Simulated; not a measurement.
# Formation energy of V_S in Li₉S₃N

An S vacancy (V_S) in Li₉S₃N (Pm3̄m), in a supercell of 104 atoms, by PBEsol. Formation energies are given with chemical potentials of the pure elements. For S this is the S-rich limit, where the defect costs the most; other conditions shift all charge states alike. The solid line is the lowest formation energy, dotted lines continue each charge state, and the slope is the charge.

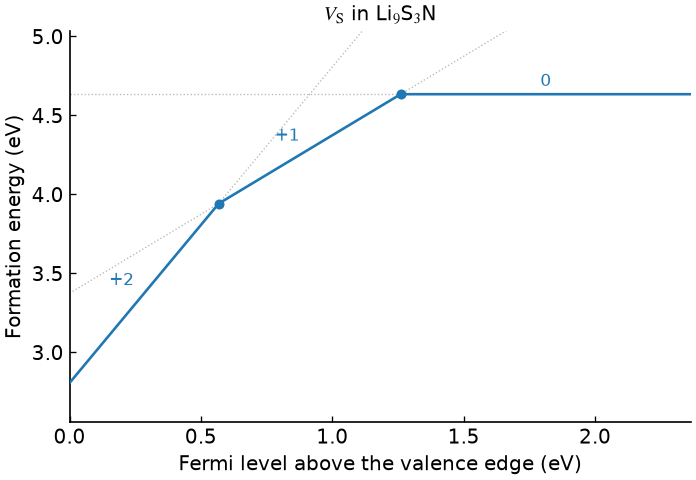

From the valence edge to the conduction edge the lowest charge state goes +2 → +1 → 0. The transition levels are ε(+2/+1) = 0.57 eV and ε(+1/0) = 1.26 eV, counted from the valence edge.

Charge states from +2 to −1 were run. In charge state −1 carriers would sit in a band of the host, so it is left out. The corrections for finite cell size reach 0.34 eV. PBEsol gives a gap of 2.37 eV, probably less than the measured one, and it can misplace deep levels by several tenths of an eV. The host's structure is taken as given; whether Li₉S₃N has it at room conditions isn't tested.

Values given without a source come from calculations.

Wall times in the study that this comes from, which may hold more runs than are used here, all on 4 threads of Intel Xeon 6975P-C (Granite Rapids), shared host:

| run | level | formula | atoms | charge | k-mesh | cutoff | runs | wall time |
| --- | --- | --- | --- | --- | --- | --- | --- | --- |
| relaxation of atoms | PBEsol, spin-polarised | Li72S23N8 | 103 | -1 | 1×1×1 | 420 eV | 1 | 1.9 min |
| relaxation of atoms | PBEsol | Li72S23N8 | 103 | 0 | 1×1×1 | 420 eV | 1 | 51 s |
| relaxation of atoms | PBEsol, spin-polarised | Li72S23N8 | 103 | +1 | 1×1×1 | 420 eV | 1 | 1.8 min |
| relaxation of atoms | PBEsol | Li72S23N8 | 103 | +2 | 1×1×1 | 420 eV | 1 | 67 s |
| relaxation of atoms | PBEsol | Li9S3N | 13 in the unit cell | 0 | 1×1×1 | 420 eV | 1 | 15 s |
| SCF and bands | PBEsol | Li9S3N | 13 | 0 | 5×5×5 | 420 eV | 2 | 3.2 to 3.8 s each |
| SCF and fields at the nuclei, from a saved state | PBEsol, spin-polarised | Li72S23N8 | 103 | -1 | 2×2×2 | 420 eV | 1 | 4.9 min |
| SCF, from a saved state | PBEsol | Li72S23N8 | 103 | 0 | 2×2×2 | 420 eV | 4 | 56 s to 1.7 min each |
| SCF and fields at the nuclei, from a saved state | PBEsol, spin-polarised | Li72S23N8 | 103 | +1 | 2×2×2 | 420 eV | 1 | 3.6 min |
| SCF, from a saved state | PBEsol | Li72S23N8 | 103 | +2 | 2×2×2 | 420 eV | 1 | 1.7 min |
| SCF | PBEsol | Li9S3N | 104 | 0 | 2×2×2 | 420 eV | 1 | 11 s |
| place-levels (post-processing) | PBEsol | Li72S23N8 | 103 | 0 | – | – | 1 | 0.48 s |

Each time is that of one step. Some steps read the files of earlier runs, which need not all be listed here.
